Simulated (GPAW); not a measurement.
# How CaSe absorbs and reflects light

Aim: the dielectric function of CaSe, and the optical constants that follow from it. The cell comes from an older database entry, whose edges can differ from later determinations, mostly by under a per cent.

Method: DFT, PBE, plane-wave PAW (GPAW data sets), scalar-relativistic, RPA, optical limit, in GPAW 26.7.0.

The database entry behind the starting cell differs from later determinations by our own check (0.1 to 0.3 % short, probably kX units), so it need not match the best structure at ambient conditions.

### Step 1. Set-up

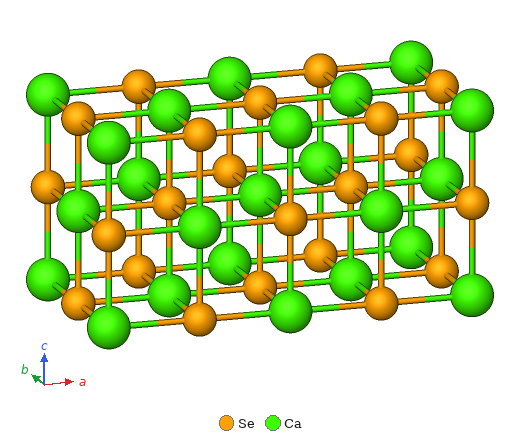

The cell as given, slightly off an axis (selenium orange, calcium green). 2×1×1 cells are drawn. This picture shows the conventional cell, with its axes. Some periodic images of atoms are drawn too.

### Step 2. Ground state

First the ground state: is it a metal or has it a gap?

This step: DFT, PBE, plane-wave PAW (GPAW data sets), scalar-relativistic, ground state (GPAW 26.7.0).

The input, gs.py:

```python
from ase import Atoms
from ase.dft.bandgap import bandgap
from gpaw import GPAW, PW, FermiDirac

atoms = Atoms(['Se', 'Ca'],
              cell=[[0.000000000000, 2.956000000000, 2.956000000000],
                    [2.956000000000, 0.000000000000, 2.956000000000],
                    [2.956000000000, 2.956000000000, 0.000000000000]],
              scaled_positions=[[0.500000000000, 0.500000000000, 0.500000000000],
                                [0.000000000000, 0.000000000000, 0.000000000000]],
              pbc=[True, True, True])
atoms.calc = GPAW(mode=PW(500), xc='PBE', kpts={'size': (7, 7, 7), 'gamma': True},
                  occupations=FermiDirac(0.05), maxiter=150, txt='gs.txt')
print('energy (eV)', atoms.get_potential_energy())
print('Fermi level (eV)', atoms.calc.get_fermi_level())
print('valence electrons', atoms.calc.get_number_of_electrons())
print('gap (eV)', bandgap(atoms.calc, output=None)[0])
print('direct gap (eV)', bandgap(atoms.calc, direct=True, output=None)[0])
atoms.calc.write('gs.gpw')
```

Started as:

```sh
$ OMP_NUM_THREADS=1 python gs.py
```

Numbers of over 12 decimals in the logs are rounded to 6 here.

Log:

```text
__  _  _
 | _ |_)|_||  |
 |__||  | ||/\| - 26.7.0

Versions:
  Python: 3.12.14
  ASE:    3.29.0
  Numpy:  2.5.5
  Scipy:  1.18.1
  Libxc:  7.0.0

Input parameters:
  mode=PW(ecut=500.0),
  kpts=MonkhorstPack(size=(7, 7, 7), gamma=True),
  maxiter=150,
  occupations=Occupations(name='fermi-dirac', width=0.05, fixmagmom=False),
  xc=XC(name='PBE')

Diagonalizing LCAO Hamiltonian
Converting LCAO to pw mode

                Se

       Ca

Atoms  # Å, Bohr magnetons
|   | symbol |        x |        y |        z |    initial magnetic moments |
| 0 |     Se | 2.956000 | 2.956000 | 2.956000 | ( 0.0000,  0.0000,  0.0000) |
| 1 |     Ca | 0.000000 | 0.000000 | 0.000000 | ( 0.0000,  0.0000,  0.0000) |

Unit cell  # Å
| periodic |        x |        y |        z |  lengths |    angles |
|      yes | 0.000000 | 2.956000 | 2.956000 | 4.180415 | 60.000000 |
|      yes | 2.956000 | 0.000000 | 2.956000 | 4.180415 | 60.000000 |
|      yes | 2.956000 | 2.956000 | 0.000000 | 4.180415 | 60.000000 |

Number of symmetries: 48
Symmetry operations  # r_c * U_cc + t_c -> r_c
|    | kind |            matrix            |
|  0 |  σ   |  1, 0, 0,  1, 0,-1,  1,-1, 0 |
|  1 |  C2  |  1, 0, 0,  1,-1, 0,  1, 0,-1 |
|  2 |  E   |  1, 0, 0,  0, 1, 0,  0, 0, 1 |
|  3 |  σ   |  1, 0, 0,  0, 0, 1,  0, 1, 0 |
|  4 |  C4  |  1, 0,-1,  1, 0, 0,  1,-1, 0 |
|  5 |  S6  |  1, 0,-1,  1,-1, 0,  1, 0, 0 |
|  6 |  σ   |  1, 0,-1,  0, 1,-1,  0, 0,-1 |
|  7 |  C3  |  1, 0,-1,  0, 0,-1,  0, 1,-1 |
|  8 |  S6  |  1,-1, 0,  1, 0, 0,  1, 0,-1 |
|  9 |  C4  |  1,-1, 0,  1, 0,-1,  1, 0, 0 |
| 10 |  C3  |  1,-1, 0,  0,-1, 1,  0,-1, 0 |
| 11 |  σ   |  1,-1, 0,  0,-1, 0,  0,-1, 1 |
| 12 |  σ   |  0, 1, 0,  1, 0, 0,  0, 0, 1 |
| 13 |  C4  |  0, 1, 0,  0, 1,-1, -1, 1, 0 |
| 14 |  C3  |  0, 1, 0,  0, 0, 1,  1, 0, 0 |
| 15 |  S6  |  0, 1, 0, -1, 1, 0,  0, 1,-1 |
| 16 |  C2  |  0, 1,-1,  1, 0,-1,  0, 0,-1 |
| 17 |  σ   |  0, 1,-1,  0, 1, 0, -1, 1, 0 |
| 18 |  S4  |  0, 1,-1,  0, 0,-1,  1, 0,-1 |
| 19 |  C4  |  0, 1,-1, -1, 1, 0,  0, 1, 0 |
| 20 |  C3  |  0, 0, 1,  1, 0, 0,  0, 1, 0 |
| 21 |  σ   |  0, 0, 1,  0, 1, 0,  1, 0, 0 |
| 22 |  S6  |  0, 0, 1,  0,-1, 1, -1, 0, 1 |
| 23 |  C4  |  0, 0, 1, -1, 0, 1,  0,-1, 1 |
| 24 |  S4  |  0, 0,-1,  1, 0,-1,  0, 1,-1 |
| 25 |  C3  |  0, 0,-1,  0, 1,-1,  1, 0,-1 |
| 26 |  C2  |  0, 0,-1,  0,-1, 0, -1, 0, 0 |
| 27 |  S6  |  0, 0,-1, -1, 0, 0,  0,-1, 0 |
| 28 |  S4  |  0,-1, 1,  1,-1, 0,  0,-1, 0 |
| 29 |  C4  |  0,-1, 1,  0, 0, 1, -1, 0, 1 |
| 30 |  C2  |  0,-1, 1,  0,-1, 0,  1,-1, 0 |
| 31 |  σ   |  0,-1, 1, -1, 0, 1,  0, 0, 1 |
| 32 |  C3  |  0,-1, 0,  1,-1, 0,  0,-1, 1 |
| 33 |  S6  |  0,-1, 0,  0, 0,-1, -1, 0, 0 |
| 34 |  S4  |  0,-1, 0,  0,-1, 1,  1,-1, 0 |
| 35 |  C2  |  0,-1, 0, -1, 0, 0,  0, 0,-1 |
| 36 |  C2  | -1, 1, 0,  0, 1, 0,  0, 1,-1 |
| 37 |  S6  | -1, 1, 0,  0, 1,-1,  0, 1, 0 |
| 38 |  S4  | -1, 1, 0, -1, 0, 1, -1, 0, 0 |
| 39 |  C3  | -1, 1, 0, -1, 0, 0, -1, 0, 1 |
| 40 |  S6  | -1, 0, 1,  0, 0, 1,  0,-1, 1 |
| 41 |  C2  | -1, 0, 1,  0,-1, 1,  0, 0, 1 |
| 42 |  C3  | -1, 0, 1, -1, 1, 0, -1, 0, 0 |
| 43 |  S4  | -1, 0, 1, -1, 0, 0, -1, 1, 0 |
| 44 |  C2  | -1, 0, 0,  0, 0,-1,  0,-1, 0 |
| 45 |  i   | -1, 0, 0,  0,-1, 0,  0, 0,-1 |
| 46 |  σ   | -1, 0, 0, -1, 1, 0, -1, 0, 1 |
| 47 |  C2  | -1, 0, 0, -1, 0, 1, -1, 1, 0 |

BZ-sampling:
  Number of BZ points: 343
  Number of IBZ points: 20

  Monkhorst-Pack size: [7, 7, 7]
  Monkhorst-Pack shift: [0, 0, 0]

K-points  # in reciprocal-cell coordinates
|     |                                coordinates |     weight |
|   0 | (  0.00000000,   0.00000000,   0.00000000) | 0.00291545 |
|   1 | (  0.14285714,   0.14285714,   0.00000000) | 0.01749271 |
|   2 | (  0.14285714,   0.14285714,   0.14285714) | 0.02332362 |
|   3 | (  0.28571429,   0.14285714,   0.14285714) | 0.03498542 |
|   4 | (  0.28571429,   0.28571429,   0.00000000) | 0.01749271 |
|   5 | (  0.28571429,   0.28571429,   0.14285714) | 0.06997085 |
|   6 | (  0.28571429,   0.28571429,   0.28571429) | 0.02332362 |
|   7 | (  0.42857143,  -0.28571429,  -0.28571429) | 0.03498542 |
|   8 | (  0.42857143,   0.28571429,  -0.42857143) | 0.13994169 |
|   9 | (  0.42857143,   0.28571429,  -0.28571429) | 0.06997085 |
| ... |                                            |            |
|  19 | (  0.42857143,   0.42857143,   0.42857143) | 0.02332362 |

Plane wave coefficients: 1363
Cutoff: 500.0 eV

Spin-components: 1 (collinear spins)
Bands:           9
Projectors:      10
Spin-degeneracy: 2
Datatype:        complex128

Parallelization:
  kpt:    1
  domain: 1
  band:   1

Density:
  Valence electrons: 16.0
  Components: 1
  Grid points: [24 24 24]
  Charge: 0.0  # |e|

Potential:
  Grid points: [24 24 24]

species:
  Se:
    name:    Selenium
    id:
    Z:       34.0
    valence: 6
    core:    28
    charge:  0.0  # [|e|]
    compensation charges:
      type: gauss
      rc: 0.27  # [Å]
      lmax: 2
    cutoffs:
      filter: 1.77  # [Å]
      core: 2.67  # [Å]
    projectors
    | kind |    occ | energy [eV] | rcut [Å] |
    |   4s |  2.000 |     -17.277 |    0.847 |
    |   4p |  4.000 |      -6.512 |    1.005 |
    |    s |        |       9.935 |    0.847 |
    |    p |        |      20.699 |    1.005 |
    |    d |        |       0.000 |    0.847 |

    Using partial waves for Se as LCAO basis

  Ca:
    name:    Calcium
    id:
    Z:       20.0
    valence: 10
    core:    10
    charge:  0.0  # [|e|]
    compensation charges:
      type: gauss
      rc: 0.37  # [Å]
      lmax: 2
    cutoffs:
      filter: 2.10  # [Å]
      core: 1.17  # [Å]
    projectors
    | kind |    occ | energy [eV] | rcut [Å] |
    |   3s |  2.000 |     -47.086 |    1.175 |
    |   4s |  2.000 |      -3.766 |    1.175 |
    |   3p |  6.000 |     -28.008 |    1.154 |
    |    p |        |      -0.797 |    1.154 |
    |    d |        |       0.000 |    0.937 |

    Using partial waves for Ca as LCAO basis

Reference energy: -84614.401363  # eV

eigensolver:
  PPCG
  Converge bands: occupied
  niter=2

density mixing:
  MSR1-Mixer
  Pratt-step length: 0.05
  Maximum mixing coefficient: 0.75
  Old densities: 10
  SVD Regularization: 0.005
  Good broyden scale: 1.0
  Trust region scale: 1.0
  Backstep threshold: 4.0
  History deletion threshold: 6.0
  Fourier metric: weight=20.0, sigma=0.015

occupation numbers:
  Fermi-Dirac:
    width: 0.0500  # eV

poisson solver:
  ecut: 4000.0  # eV

xc functional:
  name: PBE with 2 nearest neighbor stencil

convergence criteria:
- Maximum [total energy] change in last 3 cyles: 0.0005 eV / valence electron
- Maximum integral of absolute [dens]ity change: 0.0001 electrons / valence electron
- Maximum integral of absolute [eigenst]ate change: 4e-08 eV^2 / valence electron
maximum number of iterations: 150

SCF iterations
|iter     |      energy | eigst |  dens |
|iter:   1||   -9.526458 | +0.15 |       |
|iter:   2||   -9.584111 | -1.26 | -1.20 |
|iter:   3||   -9.644033 | -1.36 | -1.23 |
|iter:   4||   -9.555677 | -2.17 | -1.40 |
|iter:   5||   -9.560724 | -3.13 | -1.76 |
|iter:   6||   -9.561835c| -4.26 | -2.26 |
|iter:   7||   -9.561853c| -5.05 | -3.20 |
|iter:   8||   -9.561859c| -6.38 | -3.53 |
|iter:   9||   -9.561859c| -7.49c| -4.38c|

Converged in 9 steps
SCF loop duration: 5.467 s (0.607 s/step)
Energy contributions relative to reference atoms: (reference = -84614.401363)

Energy contributions:
  Kinetic:          13.437362
  Coulomb:         -10.949869
  Zero:             -0.590155
  External:          0.000000
  Xc:              -11.459196
  Entropy:          -0.000000
  Spinorbit:         0.000000
  ----------------------------
  Free energy:      -9.561859
  Extrapolated:     -9.561859

dipole moment: (-19.514988, -19.514988, -19.514988)  # |e|*Ang

Fermi level: 5.837
Eigenvalues  # (at kpt = [0.000, 0.000, 0.000])
| band index |      eig [eV] | occ [0-2] |
|          0 |       -35.246 |     2.000 |
|          1 |       -16.267 |     2.000 |
|          2 |       -16.267 |     2.000 |
|          3 |       -16.267 |     2.000 |
|          4 |        -7.288 |     2.000 |
|          5 |         4.500 |     2.000 |
|          6 |         4.500 |     2.000 |
|          7 |         4.500 |     2.000 |
|          8 |         7.863 |     0.000 |

Gap: 2.548 eV
Transition (v -> c):
  (s=0, k=0, n=7, [0.00, 0.00, 0.00]) -> (s=0, k=15, n=8, [0.43, 0.43, -0.14])
Direct/indirect transitions are different
Direct gap: 3.363 eV
Transition at: (s=0, k=0, n=7, [0.00, 0.00, 0.00])

--- standard output ---
energy (eV) -9.561859
Fermi level (eV) 5.836919
valence electrons 16.0
gap (eV) 2.548442
direct gap (eV) 3.363335
```

It took 7.1 s on 1 thread of Arm Neoverse V1, shared host; peak memory 0.14 GiB.

This step gave:

- energy: -9.562 eV
- Fermi energy: 5.837 eV
- gap on the k-mesh: 2.548 eV
- direct gap on the mesh: 3.363 eV
- electrons: 16

There is a gap, 2.55 eV on this mesh (points off the mesh can give less), so no carriers' term is needed.

### Step 3. Bands for the response

At the fixed density, many empty bands are solved on the mesh of the response, since the spectrum sums over them.

This step: DFT, PBE, plane-wave PAW (GPAW data sets), scalar-relativistic, bands at fixed density (GPAW 26.7.0).

The input, nscf.py:

```python
from ase.dft.bandgap import bandgap
from gpaw import GPAW, FermiDirac

calc = GPAW('gs.gpw').fixed_density(kpts={'size': (10, 10, 10), 'gamma': True}, nbands=53, convergence={'bands': 47},
                                    occupations=FermiDirac(0.001), txt='nscf.txt')
print('gap (eV)', bandgap(calc, output=None)[0])
print('direct gap (eV)', bandgap(calc, direct=True, output=None)[0])
print('top band over the Fermi level (eV)', min(calc.get_eigenvalues(kpt=k)[46] for k in range(len(calc.get_ibz_k_points()))) - calc.get_fermi_level())
calc.write('full.gpw', mode='all')
```

Started as:

```sh
$ OMP_NUM_THREADS=1 python nscf.py
```

Log:

```text
Diagonalizing LCAO Hamiltonian
Converting LCAO to pw mode
convergence criteria:
- Maximum integral of absolute [eigenst]ate change: 4e-08 eV^2 / valence electron
maximum number of iterations: 150

SCF iterations
|iter     |      energy | eigst |  dens |
|iter:   1||             | +3.93 |       |
|iter:   2||             | +2.57 |       |
|iter:   3||             | +1.44 |       |
|iter:   4||             | +0.06 |       |
|iter:   5||             | -1.07 |       |
|iter:   6||             | -2.20 |       |
|iter:   7||             | -3.02 |       |
|iter:   8||             | -4.05 |       |
|iter:   9||             | -4.80 |       |
|iter:  10||             | -5.75 |       |
|iter:  11||             | -6.38 |       |
|iter:  12||             | -7.04 |       |
|iter:  13||             | -7.56c|       |
SCF steps: 13
  __  _  _
 | _ |_)|_||  |
 |__||  | ||/\| - 26.7.0

Versions:
  Python: 3.12.14
  ASE:    3.29.0
  Numpy:  2.5.5
  Scipy:  1.18.1
  Libxc:  7.0.0

Input parameters:
  mode=PW(ecut=500.0),
  convergence={'bands': 47},
  gpts=array([24, 24, 24]),
  kpts=MonkhorstPack(size=(10, 10, 10), gamma=True),
  maxiter=150,
  nbands=53,
  occupations=Occupations(name='fermi-dirac', width=0.001, fixmagmom=False),
  parallel={},
  xc=XC(name='PBE')

--- standard output ---
gap (eV) 2.044872
direct gap (eV) 2.981639
top band over the Fermi level (eV) 37.272202
```

It took 89 s on 1 thread; peak memory 0.21 GiB.

This step gave:

```
gap on the k-mesh      : 2.045 eV
direct gap on the mesh : 2.982 eV
```

### Step 4. Dielectric function, RPA

Transitions between filled and empty bands, summed over the zone, give the optical response, so mesh, band count and broadening shape it.

The induced potential is part of this response.

This step: DFT, PBE, plane-wave PAW (GPAW data sets), scalar-relativistic, RPA, optical limit (GPAW 26.7.0).

The input, df.py:

```python
from gpaw.response.df import DielectricFunction

df = DielectricFunction('full.gpw', frequencies={'type': 'nonlinear', 'domega0': 0.03, 'omega2': 8},
                        ecut=50,
                        eta=0.15,
                        nbands=47,
                        txt='df.txt')
for direction in ['x']:
    df.get_dielectric_function(xc='RPA', direction=direction, filename=f'df_{direction}.csv')
```

Started as:

```sh
$ OMP_NUM_THREADS=1 python df.py
```

Log:

```text
Using integrator: PointIntegrator
NonLinearFrequencyDescriptor(from 0.000 to 81.948 eV, 522 points)
Nonperiodic BCs:  [False False False]
Using integrator: PointIntegrator
NonLinearFrequencyDescriptor(from 0.000 to 81.948 eV, 522 points)
Nonperiodic BCs:  [False False False]

Calculating chi0 body with:
    Ground state adapter containing:
    Number of spins: 1
    Number of kpoints: 1000
    Number of irreducible kpoints: 47
    Number of completely occupied states: 8
    Number of partially occupied states: 8

    Linear response parametrization:
    q_c: [0.0, 0.0, 0.0]
    Number of frequency points: 522
    Planewave cutoff: 50.0
    Number of bands: 47
    Number of planewaves: 51
    Broadening (eta): 0.15

Integrating chi0 body.

Symmetries of q_c:
    Direct symmetries (Uq -> q): 48
    Indirect symmetries (TUq -> q): 0
In total 48 allowed symmetries.

47 groups of equivalent kpoints. 95.3% reduction.

Integral kind: spectral function

Calculating chi0 optical extensions with:
    Ground state adapter containing:
    Number of spins: 1
    Number of kpoints: 1000
    Number of irreducible kpoints: 47
    Number of completely occupied states: 8
    Number of partially occupied states: 8

    Linear response parametrization:
    Number of frequency points: 522
    Planewave cutoff: 50.0
    Number of bands: 47
    Number of planewaves: 51
    Broadening (eta): 0.15
Integrating chi0 head and wings.

Symmetries of q_c:
    Direct symmetries (Uq -> q): 48
    Indirect symmetries (TUq -> q): 0
In total 48 allowed symmetries.

47 groups of equivalent kpoints. 95.3% reduction.

Integral kind: spectral function wings
```

Elapsed: 13 s, on 1 thread; peak memory 0.26 GiB.

Numbers from this step:

| Item | Value |
| --- | --- |
| electronic dielectric constant ε∞, mean over x, y and z (by symmetry where fewer were run) | 5.159 |
| main peak of Im epsilon, first axis | 5.520 eV |

Values under the direct gap are tails of Lorentzian lines. The Im ε, E ∥ x by photon energy; read off at these points:

```csv
photon energy (eV),"Im ε, E ∥ x"
0.0,0
1.0,0.0492
2.0,0.149
3.0,1.29
4.0,5.16
4.6,6.30
5.0,5.65
5.5,6.38
6.0,5.70
6.3,6.21
7.0,5.80
8.0,3.55
9.0,2.06
10.0,1.71
11.0,1.64
11.6,2.33
12.0,1.50
13.0,0.880
```

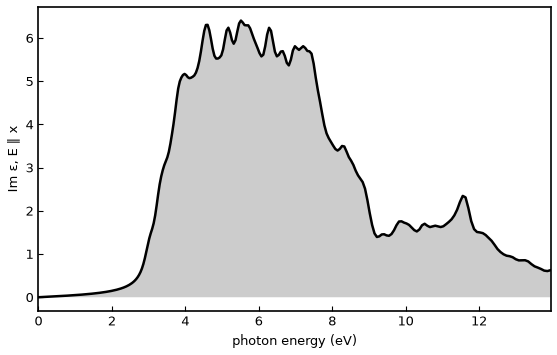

Im ε, E ∥ x against photon energy.

The Re ε, E ∥ x by photon energy:

```csv
photon energy (eV),"Re ε, E ∥ x"
0,5.16
1,5.31
2,5.91
3,7.82
4,6.54
5,4.55
6,2.11
7,0.826
8,-0.980
9,-1.47
10,-0.0623
11,0.242
12,-0.424
13,-0.237
```

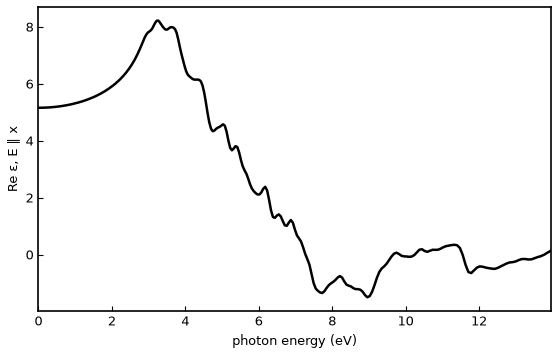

Re ε, E ∥ x against photon energy.

Refractive index n and extinction k against photon energy:

```csv
photon energy (eV),n,k
0,2.27,0
1,2.31,0.0107
2,2.43,0.0306
3,2.81,0.231
4,2.73,0.946
5,2.43,1.16
6,2.02,1.41
7,1.83,1.59
8,1.16,1.53
9,0.727,1.41
10,0.909,0.943
11,0.974,0.840
12,0.754,0.996
13,0.581,0.758
```

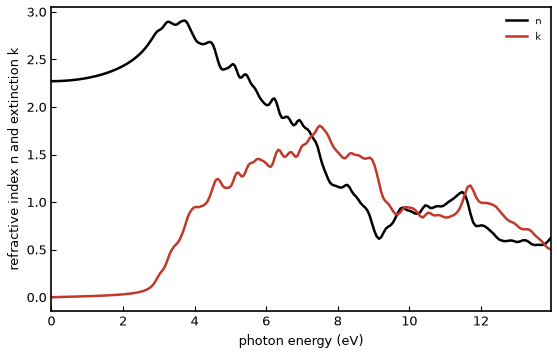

Refractive index n and extinction k against photon energy.

Values under the direct gap are tails of Lorentzian lines. The loss function −Im 1/ε at q → 0, E ∥ x by energy loss; read off at these points:

```csv
energy loss (eV),"loss function −Im 1/ε at q → 0, E ∥ x"
0.0,0
1.0,0.00174
2.0,0.00425
3.0,0.0206
4.0,0.0744
5.0,0.107
6.0,0.154
7.0,0.169
8.0,0.262
9.0,0.322
9.5,0.672
10.0,0.582
11.0,0.598
12.0,0.616
13.0,1.06
13.9,1.59
```

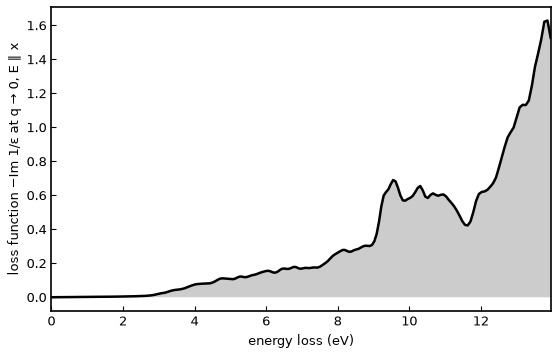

Loss function −Im 1/ε at q → 0, E ∥ x, plotted against energy loss.

Values under the direct gap are tails of Lorentzian lines. Table of Im ε, E ∥ x by photon energy; read off at these points:

```csv
photon energy (eV),without local fields,with local fields
0.0,0,0
1.0,0.0636,0.0492
2.0,0.194,0.149
3.0,1.74,1.29
4.0,6.65,5.16
4.6,8.08,6.30
5.0,7.32,5.65
5.5,8.37,6.38
6.0,7.45,5.70
6.2,7.96,5.93
7.0,6.86,5.80
8.0,3.60,3.55
9.0,1.74,2.06
10.0,1.90,1.71
11.0,2.14,1.64
11.4,2.41,2.02
12.0,1.24,1.50
13.0,0.795,0.880
```

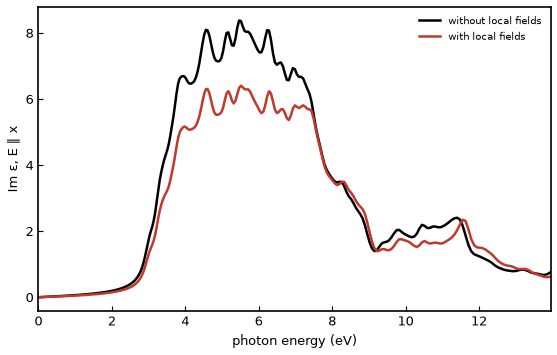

Im ε, E ∥ x, plotted against photon energy.

From ε follow the optical constants at some laser and lamp lines:

```csv
wavelength (nm),n,k,R (%),1/α
1550,2.29,0.008,15.4,15 µm
1064,2.32,0.013,15.8,6.6 µm
800,2.36,0.019,16.4,3.3 µm
532,2.51,0.045,18.5,931 nm
365,2.87,0.517,24.7,56 nm
308,2.71,0.949,26.1,26 nm
248,2.43,1.163,25.9,17 nm
```

Below the direct gap, k and the depth come from the tails of the Lorentzian lines, not from transitions.

Rows near the edge hang on the gap, which this functional as a rule makes too small, and phonon-assisted absorption is left out.

### Step 5. Outcome

| Property | Result |
| --- | --- |
| electronic dielectric constant ε∞, mean over x, y and z (by symmetry where fewer were run) (RPA) | 5.16 |
| main peak of Im epsilon, first axis | 5.52 eV |

At this level (PBE, RPA) CaSe has ε∞ = 5.16 and n = 2.29 at 1550 nm, and Im ε peaks at 5.5 eV. On the mesh the gap is 2.04 eV and the least direct gap 2.98 eV, so on this mesh the band edges lie at different points. Local fields change the static value along x from 6.06 to 5.16 (-15 %). Distinct maxima of Im ε, read by a parabola through the highest points, lie at 4.59 eV (6.3), 5.17 eV (6.2), 5.52 eV (6.4) and 6.29 eV (6.2). Excitons and phonon-assisted transitions are missing; PBE gaps are as a rule too small, which pulls the onset down and ε∞ up. The sum runs over mesh points, so small or evenly spaced maxima can still be ripples of the mesh.

[Machine, clock and banner lines and Python warnings are left out of the logs.]

[Logs are printed without paths, hosts, clocks, repeated set-up lines and the standing remarks that a program may print on its own settings, such as how far it seeks lower states.]

[Hosts, paths, dates, database ids (printed as entryN), source tags and the programs' standing remarks are cut or masked in the printed files.]
